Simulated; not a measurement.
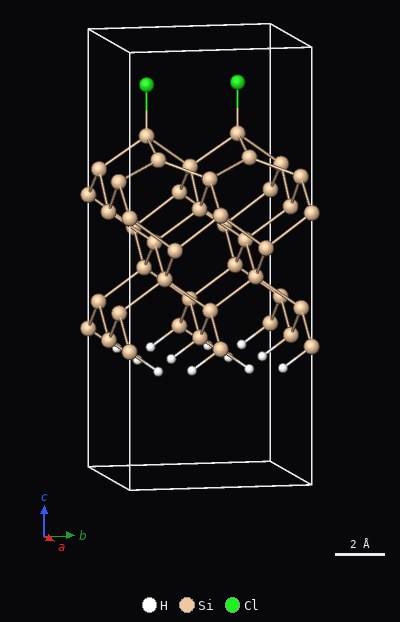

Fig. 1: The structure as given in the input (ball-and-stick view of the 1 × 2 repeat of the cell, with the vacuum cut short, seen slightly off an axis). An atom can appear more than once, as a periodic image.

## Run report: Si14H4Cl, geometry relaxation (part 1 of 4)

The run: geometry relaxation of Si14H4Cl (slab, 19 atoms in the cell). Method and program: DFT PBE, scalar-relativistic, plane waves, PAW, spin-polarised.

The structure derives from an entry of the Crystallography Open Database. The input holds or restrains some coordinates. Forces given for the steps count only the free coordinates.

Input
```yaml
crystal:
  lattice:
    - [7.7352908998, 0.0, 0.0]
    - [0.0, 3.8676454499, 0.0]
    - [0.0, 0.0, 28.1648409745]
  atoms:
    - { symbol: H, position: [0.5, 0.6854455726, 0.3017947095] }
    - { symbol: H, position: [0.5, 0.3145544274, 0.3017947095] }
    - { symbol: H, position: [0.0, 0.3145544274, 0.3017947095] }
    - { symbol: H, position: [0.0, 0.6854455726, 0.3017947095] }
    - { symbol: Si, position: [0.5, 0.0, 0.3323408078] }
    - { symbol: Si, position: [0.0, 0.0, 0.3323408078] }
    - { symbol: Si, position: [0.75, 0.0, 0.3808913805] }
    - { symbol: Si, position: [0.25, 0.0, 0.3808913805] }
    - { symbol: Si, position: [0.75, 0.5, 0.4294419534] }
    - { symbol: Si, position: [0.25, 0.5, 0.4294419534] }
    - { symbol: Si, position: [-0.0004351449, 0.5, 0.4804246151] }
    - { symbol: Si, position: [0.5002414464, 0.5, 0.4755677087] }
    - { symbol: Si, position: [0.002902462, 0.0, 0.5307738639] }
    - { symbol: Si, position: [0.4910947239, 0.0, 0.5225073411] }
    - { symbol: Si, position: [0.2624717157, 0.0, 0.5777536624] }
    - { symbol: Si, position: [0.7380445718, 0.0, 0.575489656] }
    - { symbol: Si, position: [0.3117514028, 0.5, 0.6266210704] }
    - { symbol: Si, position: [0.5952550847, 0.5, 0.600956388] }
    - { symbol: Cl, position: [0.3117514028, 0.5, 0.7026023267], spin: 1.0 }
basis:
  ecutwfc: 420
kpoints:
  mp_grid: { grid: [4, 7, 1] }
hamiltonian:
  xc: pbe
scf:
  occupations: { method: gaussian, width: 0.05 }
output:
  forces: true
  eigenvalues: true
  populations: true
  write_density: true
  write_potential: true
  elf: true
  volumetric_format: npy
magnetization:
  spin_polarized: true
relax:
  adjacent_minimum: "off"
  f_tol: 0.03
  max_steps: 70
  constraints: [{ sites: [0, 1, 2, 3, 4, 5, 6, 7, 8, 9] }]
efield:
  axis: 3
  dipole_correction: true
```

Machine: 2 threads of Intel Xeon (Sapphire Rapids), 64 GiB of memory available, shared host.

Command:
```bash
dft run input.yaml --threads 2 --pin off --max-ram 5120MiB --backend cpu --events-out ev --progress --plain --runs-dir out
```

Log
```
Engine: dft, x86_64-unknown-linux-gnu
Pseudopotentials: kind: paw
Pseudopotential: H, paw, valence charge 1, recommended cutoff 420 eV (normal), H.paw
Pseudopotential: Si, paw, valence charge 4, recommended cutoff 420 eV (normal), Si.paw
Pseudopotential: Cl, paw, valence charge 7, recommended cutoff 420 eV (normal), Cl.paw
Functional definition: PBE
  parameter kappa = 0.804
  parameter beta = 0.06672455060314922
  exchange = pbe_x(kappa = kappa, mu = beta*pi^2/3)
  correlation = pbe_c(beta = beta)
Crystal: 19 atoms, lattice volume = 842.618 Å³
Basis set: ecut = 420 eV, 16503 PW (Γ), exchange–correlation on 108×54×384 points (8 copies of the dense FFT grid, shifted against one another)
Bands: 53, of which v1, the nominal top of the filled ones, is band 34 counted from 1 (33 counted from 0)
Symmetry: 2 space group operations
k-points: 12 of 28 (time reversal used)
Non-local potential: H, projectors of the file, l = 0: 2, l = 1: 1
Non-local potential: Si, projectors of the file, l = 0: 2, l = 1: 2, l = 2: 2
Non-local potential: Cl, projectors of the file, l = 0: 2, l = 1: 2, l = 2: 2
PAW form: soft (Blöchl's): semilocal exchange-correlation on the pseudo side does not see the compensation charge
PAW one-centre angular grid: H, 110 points (default); XC on 64 Gauss nodes
PAW one-centre angular grid: Si, 110 points (default); XC on 64 Gauss nodes
PAW one-centre angular grid: Cl, 110 points (default); XC on 64 Gauss nodes
Initial density: superposition of atomic densities (neutral atoms: chi_scale 0, normalization atom)
Starting moments: Σ|m| = 1 μB on 1 of 19 sites
Initial wavefunctions: pseudopotential atomic-orbital guess
Functional: x = pbe(κ = 0.804, μ = 0.2195149727645171), c = pbe(β = 0.06672455060314922)
SCF iter   1: F=—  HF=-10045.157876 eV  |F-HF|=—  |Δ(HF+E_count)|=         —  Δρ=1.81e-2 (↑1.73e-2 ↓1.81e-2)  dr2=9.94e0  dr2_m=2.26e-1  M=0.090 μB ∫|m|=0.197 μB  β_m=0.30  ethr=3.10e-3  p=-0.000 e·Å  D=-1.18e-7 V/Å  ΔV_dip=0.00 eV  dr2_dipole=1.49e-1  V_vac-E_F(+/−)=5.88/5.88 eV  ⟨swp⟩=9.6  Hψ=7804  notcnv=0  defer=42
efield: sawtooth ramp at fractional position 0.9522 (placed from the atoms, in the widest stretch of the axis that holds none; the zero of the levels goes with the place), width 0.1000; the density the first Hamiltonian is built on has a dipole p = -0.000 e·Å; the dipole correction subtracts the counter field D = -1.18e-7 V/Å, which shifts the + side's vacuum level by +0.00 eV against the − side's; the planar-averaged density in the ramp window peaks in size at 9.7e-7 e/Å³
preconditioner: auto → LDOS  [metal: Δε(μ)=0.041 eV  Ē_g=8.342 eV  σ=0.050 eV  W_gap=0.42  n_scr=74 (ndim 8)  ℏωp=10.3 eV  f_vac=0.526  D(μ)=3.47/eV (n_scr^D=12)]
spin=Collinear: LDOS preconditioning applied to the charge; magnetization (m = ρ↑ − ρ↓) channel mixes plain (no charge-response kernel on spin).
SCF iter   2: F=—  HF=-10043.634837 eV  |F-HF|=—  |Δ(HF+E_count)|=    1.52e0  Δρ=1.19e-2 (↑1.15e-2 ↓1.19e-2)  dr2=4.25e0  dr2_m=1.19e-1  M=0.082 μB ∫|m|=0.166 μB  β_m=0.30  ethr=3.10e-3  p=-0.043 e·Å  D=-9.23e-3 V/Å  ΔV_dip=0.26 eV  dr2_dipole=6.88e-2  V_vac-E_F(+/−)=5.52/5.26 eV  ⟨swp⟩=2.8  Hψ=2136  notcnv=0  defer=270  κ⁻¹=1.0e0(r=1)
SCF iter   3: F=—  HF=-10042.642653 eV  |F-HF|=—  |Δ(HF+E_count)|=   9.92e-1  Δρ=3.69e-3 (↑3.69e-3 ↓3.24e-3)  dr2=2.50e-1  dr2_m=6.26e-2  M=0.076 μB ∫|m|=0.144 μB  β_m=0.30  ethr=3.10e-3  p=-0.177 e·Å  D=-3.80e-2 V/Å  ΔV_dip=1.07 eV  dr2_dipole=3.11e-2  V_vac-E_F(+/−)=4.94/3.87 eV  ⟨swp⟩=2.8  Hψ=1865  notcnv=0  defer=270  κ⁻¹=2.1e-2(r=2)
SCF iter   4: F=—  HF=-10042.657939 eV  |F-HF|=—  |Δ(HF+E_count)|=   1.53e-2  Δρ=2.52e-3 (↑2.52e-3 ↓2.19e-3)  dr2=1.04e-1  dr2_m=3.39e-2  M=0.073 μB ∫|m|=0.124 μB  β_m=0.30  ethr=3.73e-4  p=-0.184 e·Å  D=-3.96e-2 V/Å  ΔV_dip=1.11 eV  dr2_dipole=1.90e-2  V_vac-E_F(+/−)=4.90/3.78 eV  ⟨swp⟩=2.2  Hψ=1503  notcnv=0  defer=306  κ⁻¹=7.2e-3(r=3)
SCF iter   5: F=—  HF=-10042.673060 eV  |F-HF|=—  |Δ(HF+E_count)|=   1.51e-2  Δρ=1.67e-3 (↑1.67e-3 ↓1.56e-3)  dr2=3.27e-2  dr2_m=1.81e-2  M=0.070 μB ∫|m|=0.111 μB  β_m=0.30  ethr=1.55e-4  p=-0.178 e·Å  D=-3.82e-2 V/Å  ΔV_dip=1.07 eV  dr2_dipole=8.57e-3  V_vac-E_F(+/−)=4.84/3.77 eV  ⟨swp⟩=2.9  Hψ=1659  notcnv=0  defer=308  κ⁻¹=7.6e-4(r=4)
SCF iter   6: F=—  HF=-10042.679004 eV  |F-HF|=—  |Δ(HF+E_count)|=   5.94e-3  Δρ=1.18e-3 (↑1.18e-3 ↓1.16e-3)  dr2=8.80e-3  dr2_m=9.80e-3  M=0.068 μB ∫|m|=0.101 μB  β_m=0.30  ethr=4.89e-5  p=-0.147 e·Å  D=-3.16e-2 V/Å  ΔV_dip=0.89 eV  dr2_dipole=7.03e-4  V_vac-E_F(+/−)=4.78/3.89 eV  ⟨swp⟩=2.8  Hψ=1690  notcnv=0  defer=308  κ⁻¹=1.6e-4(r=5)
SCF iter   7: F=—  HF=-10042.681996 eV  |F-HF|=—  |Δ(HF+E_count)|=   2.99e-3  Δρ=8.79e-4 (↑8.48e-4 ↓8.79e-4)  dr2=2.99e-3  dr2_m=5.35e-3  M=0.067 μB ∫|m|=0.093 μB  β_m=0.48  ethr=1.31e-5  p=-0.144 e·Å  D=-3.08e-2 V/Å  ΔV_dip=0.87 eV  dr2_dipole=4.97e-4  V_vac-E_F(+/−)=4.75/3.88 eV  ⟨swp⟩=2.0  Hψ=1523  notcnv=0  defer=308
Mixer restart at iter 7: flushing history
spin-set hold released at iteration 7 (site moments contracting): the magnetisation degrees of freedom join the quasi-Newton model from the next iteration; the mixer history was flushed
SCF iter   8: F=—  HF=-10042.684962 eV  |F-HF|=—  |Δ(HF+E_count)|=   2.97e-3  Δρ=5.20e-4 (↑5.03e-4 ↓5.20e-4)  dr2=1.90e-3  dr2_m=1.82e-3  M=0.067 μB ∫|m|=0.085 μB  β_m=0.52  ethr=4.46e-6  p=-0.142 e·Å  D=-3.05e-2 V/Å  ΔV_dip=0.86 eV  dr2_dipole=2.60e-4  V_vac-E_F(+/−)=4.75/3.89 eV  ⟨swp⟩=2.1  Hψ=1525  notcnv=0  defer=308
density mixer auto → msr1: a metal under ldos (density of states about μ 0.27 of a free-electron gas's, 74 screened modes)
SCF iter   9: F=—  HF=-10042.686530 eV  |F-HF|=—  |Δ(HF+E_count)|=   1.57e-3  Δρ=8.23e-5 (↑6.92e-5 ↓8.23e-5)  dr2=8.40e-4  dr2_m=1.00e-5  M=0.067 μB ∫|m|=0.075 μB  β_m=0.52  ethr=2.84e-6  p=-0.143 e·Å  D=-3.07e-2 V/Å  ΔV_dip=0.86 eV  dr2_dipole=2.30e-4  V_vac-E_F(+/−)=4.74/3.87 eV  ⟨swp⟩=2.0  Hψ=1788  notcnv=0  defer=308
SCF iter  10: F=—  HF=-10042.686495 eV  |F-HF|=—  |Δ(HF+E_count)|=   3.53e-5  Δρ=6.96e-5 (↑5.51e-5 ↓6.96e-5)  dr2=5.08e-4  dr2_m=1.11e-5  M=0.069 μB ∫|m|=0.076 μB  β_m=0.64  ethr=1.25e-6  p=-0.140 e·Å  D=-3.01e-2 V/Å  ΔV_dip=0.85 eV  dr2_dipole=5.24e-5  V_vac-E_F(+/−)=4.74/3.89 eV  ⟨swp⟩=1.8  Hψ=1285  notcnv=0  defer=308
SCF iter  11: F=—  HF=-10042.686492 eV  |F-HF|=—  |Δ(HF+E_count)|=   2.70e-6  Δρ=4.25e-5 (↑3.15e-5 ↓4.25e-5)  dr2=1.86e-4  dr2_m=2.68e-6  M=0.073 μB ∫|m|=0.080 μB  β_m=0.54  ethr=7.58e-7  p=-0.139 e·Å  D=-2.99e-2 V/Å  ΔV_dip=0.84 eV  dr2_dipole=1.79e-5  V_vac-E_F(+/−)=4.74/3.89 eV  ⟨swp⟩=2.3  Hψ=1401  notcnv=0  defer=308
SCF iter  12: F=—  HF=-10042.686477 eV  |F-HF|=—  |Δ(HF+E_count)|=   1.52e-5  Δρ=2.24e-5 (↑1.31e-5 ↓2.24e-5)  dr2=3.14e-5  dr2_m=1.19e-6  M=0.077 μB ∫|m|=0.085 μB  β_m=0.57  ethr=2.78e-7  p=-0.139 e·Å  D=-2.99e-2 V/Å  ΔV_dip=0.84 eV  dr2_dipole=6.46e-6  V_vac-E_F(+/−)=4.73/3.89 eV  ⟨swp⟩=2.1  Hψ=1423  notcnv=0  defer=308
SCF iter  13: F=—  HF=-10042.686481 eV  |F-HF|=—  |Δ(HF+E_count)|=   3.69e-6  Δρ=1.37e-5 (↑1.02e-5 ↓1.37e-5)  dr2=1.69e-6  dr2_m=9.76e-7  M=0.081 μB ∫|m|=0.089 μB  β_m=0.65  ethr=3.36e-8  p=-0.139 e·Å  D=-2.98e-2 V/Å  ΔV_dip=0.84 eV  dr2_dipole=6.81e-8  V_vac-E_F(+/−)=4.73/3.90 eV  ⟨swp⟩=28.2  Hψ=15011  notcnv=0
SCF iter  14: F=—  HF=-10042.686486 eV  |F-HF|=—  |Δ(HF+E_count)|=   5.65e-6  Δρ=1.02e-5 (↑9.68e-6 ↓1.02e-5)  dr2=2.62e-7  dr2_m=7.44e-7  M=0.085 μB ∫|m|=0.093 μB  β_m=0.82  ethr=2.52e-9  p=-0.139 e·Å  D=-2.98e-2 V/Å  ΔV_dip=0.84 eV  dr2_dipole=7.73e-9  V_vac-E_F(+/−)=4.73/3.90 eV  ⟨swp⟩=14.8  Hψ=10722  notcnv=0
SCF iter  15: F=—  HF=-10042.686490 eV  |F-HF|=—  |Δ(HF+E_count)|=   4.08e-6  Δρ=9.07e-6 (↑8.98e-6 ↓9.07e-6)  dr2=2.04e-7  dr2_m=6.18e-7  M=0.087 μB ∫|m|=0.096 μB  β_m=0.91  ethr=3.92e-10  p=-0.139 e·Å  D=-2.98e-2 V/Å  ΔV_dip=0.84 eV  dr2_dipole=5.12e-9  V_vac-E_F(+/−)=4.74/3.90 eV  ⟨swp⟩=14.1  Hψ=10474  notcnv=0
SCF iter  16: F=—  HF=-10042.686495 eV  |F-HF|=—  |Δ(HF+E_count)|=   4.89e-6  Δρ=7.80e-6 (↑7.80e-6 ↓7.74e-6)  dr2=3.14e-7  dr2_m=4.51e-7  M=0.091 μB ∫|m|=0.101 μB  β_m=0.96  ethr=3.05e-10  p=-0.139 e·Å  D=-2.98e-2 V/Å  ΔV_dip=0.84 eV  dr2_dipole=3.39e-10  V_vac-E_F(+/−)=4.74/3.90 eV  ⟨swp⟩=14.2  Hψ=10801  notcnv=0
SCF iter  17: F=—  HF=-10042.686503 eV  |F-HF|=—  |Δ(HF+E_count)|=   7.47e-6  Δρ=4.63e-6 (↑4.63e-6 ↓3.94e-6)  dr2=2.63e-7  dr2_m=1.24e-7  M=0.099 μB ∫|m|=0.110 μB  β_m=0.98  ethr=3.05e-10  p=-0.139 e·Å  D=-2.98e-2 V/Å  ΔV_dip=0.84 eV  dr2_dipole=6.39e-10  V_vac-E_F(+/−)=4.74/3.90 eV  ⟨swp⟩=15.5  Hψ=11362  notcnv=0
SCF iter  18: F=-10042.686505 eV  HF=-10042.686505 eV  |F-HF|=1.31e-7  |Δ(HF+E_count)|=   2.12e-6  Δρ=1.81e-6 (↑1.81e-6 ↓1.78e-6)  dr2=2.31e-7  dr2_m=1.06e-8  M=0.105 μB ∫|m|=0.117 μB  ethr=3.05e-10  p=-0.139 e·Å  D=-2.98e-2 V/Å  ΔV_dip=0.84 eV  dr2_dipole=6.87e-9  V_vac-E_F(+/−)=4.74/3.90 eV  ⟨swp⟩=15.2  Hψ=11398  notcnv=0
SCF 1 converged in 18 iterations: F = -10042.686505 eV  dr2 = 2.31e-7
  greatest PAW one-centre occupation: 0.911 electrons in one spin orbital (limit 2), on the Cl atom at site 18 (counted from 0), in its partial waves of l = 0
relax step   1: F+E_penalty+E_count = -10042.68650478 eV  Δ(F+E_penalty+E_count) = +0.000e0 eV  max|allowed force component| = 1.054e0 eV/Å  Δτ_max = 0.0000 Å  (18 SCF iters, dr2 threshold 2.25e-5 eV, accepted)
Initial density: handed on by an earlier stage of this run
Starting moments: Σ|m| = 1 μB on 1 of 19 sites; this step starts from the density that it was given
Initial wavefunctions: those handed on with the density
iter 1 solved again at ethr=2.87e-4 eV; its pass at ethr=3.10e-3 eV (dr2=1.92e-1 eV) is discarded
```

The PBE relaxation behind this (19 atoms in its input) took 8.6 min of wall time on 2 threads of Intel Xeon Platinum 8488C (Sapphire Rapids). The machine was shared with other jobs. The program was a development build.
